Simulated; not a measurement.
**BN: density, localisation and related maps**

Input

```
crystal:
  lattice:
    - [2.5568216823, 0.0, 0.0]
    - [-1.2784108411, 2.2142725298, 0.0]
    - [0.0, 0.0, 6.6416966377]
  atoms:
    - { symbol: B, position: [0.3333333333, 0.6666666667, 0.25] }
    - { symbol: B, position: [0.6666666667, 0.3333333333, 0.75] }
    - { symbol: "N", position: [0.3333333333, 0.6666666667, 0.75] }
    - { symbol: "N", position: [0.6666666667, 0.3333333333, 0.25] }
kpoints:
  mp_grid: { grid: [13, 13, 5] }
scf:
  occupations: { method: fermi_dirac, width: 0.02 }
hamiltonian:
  xc: pbe
  pseudopotentials: { kind: paw, frozen_core: stored }
output:
  forces: true
  stress: true
  populations: true
  efg: { quadrupole_moments_barn: { B: 0.04059, "N": 0.02044 } }
  write_density: true
  write_potential: true
  elf: true
  volumetric_format: npy
relax:
  f_tol: 0.02
  max_steps: 60
```

Command:

```sh
dft run input.yaml --threads 1 --pin off --max-ram 3072MiB --backend cpu --events-out ev --progress --plain --runs-dir out
```

Below, planes, directions and counts refer to the conventional cell (a = 2.56 Å, b = 2.56 Å, c = 6.64 Å, α = 90.00°, β = 90.00°, γ = 120.00°).

The fields are those of the relaxed geometry.

Space group P6₃/mmc; computed pressure about −11 GPa in this cell.

All numbers below come from DFT, PBE, plane-wave PAW, default files, scalar-relativistic, frozen cores.

In a PAW calculation such maps are meaningful between the atoms, not at the nuclei.

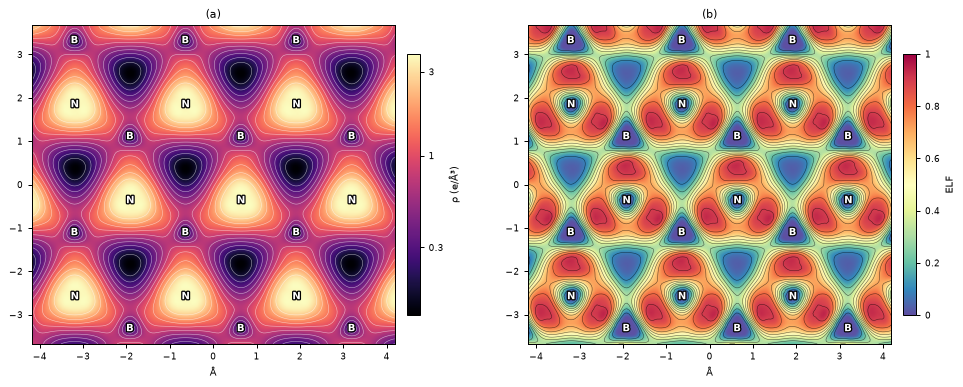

Figure 1. (a) valence pseudo-density; (b) ELF on the (001) plane of the conventional cell.

> What does the map show?

The section cuts through B and N sites.
B–N (1.48 Å): ρ at the midpoint is about 1.7 e/Å³; the ELF peaks at about 0.95 between the atoms (a polar covalent bond).
Between the atoms the lowest density in this plane is 0.12 e/Å³.

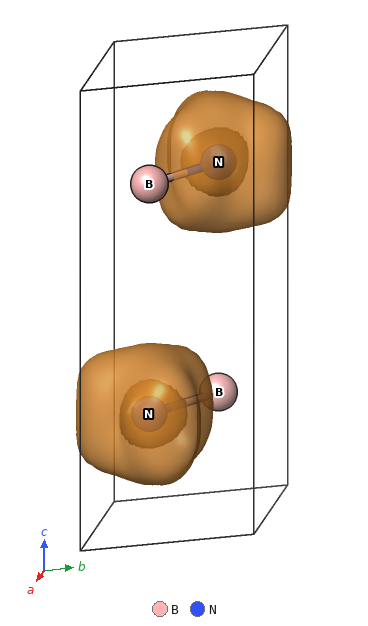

Figure 2. Isosurface of the ELF at 0.7 (orange), seen slightly off an axis. Only the valence region is drawn (cores and ρ < 0.01 e/Å³ removed). Sticks mark near contacts.

> Describe the localisation domains.

At this value the surface marks out two regions on N in which the atom's valence shell and bonds are merged, counted in one cell of 4 atoms. Regions shared between cells count once.

> Does the calculation make it a metal, or give it a gap?

It is gapped, with a Kohn–Sham gap of 4.2 eV on the k-point mesh (the band edges may lie off the mesh, which would make the gap smaller).

Time and hardware: the run behind this (4 atoms in its input) took 11 s of wall time on one thread of Intel Xeon at 2.5 GHz (Skylake/Cascade Lake), with a peak memory of 0.35 GiB. The host was shared, and the program was a development build.
